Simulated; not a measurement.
# Neighbours in PbSe, shell by shell

Clausthalite (PbSe) (space group Fm3̄m, No. 225), with a = 6.178 Å. The picture shows the structure after relaxing cell and atoms with r²SCAN.

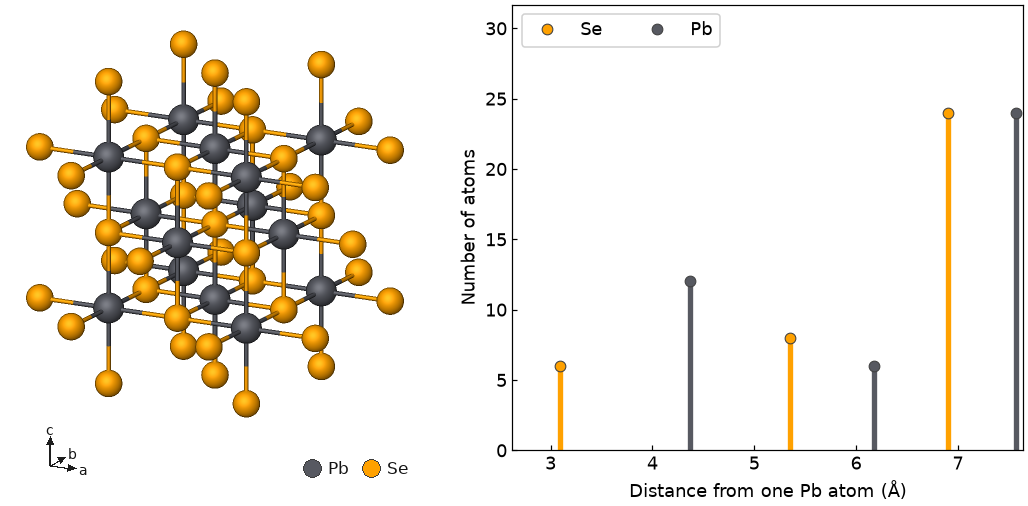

Counting outward from one Pb, the atoms come in shells: 6 Se at 3.09 Å, 12 Pb at 4.37 Å, 8 Se at 5.35 Å and 6 Pb at 6.18 Å. These are the distances at which a pair distribution function of the crystal peaks. The nearest other Pb atoms lie 4.37 Å away, 1.41 times as far as the first shell.

```
distance (Å)  element  atoms
       3.089       Se      6
       4.368       Pb     12
       5.350       Se      8
       6.178       Pb      6
       6.907       Se     24
       7.566       Pb     24
```

Cost of the run (cell relaxation, r2SCAN, PbSe, 2 atoms, k-mesh 8×8×8, cutoff 500 eV): 6.3 s of wall time on 4 threads of Arm Neoverse V1, shared host.
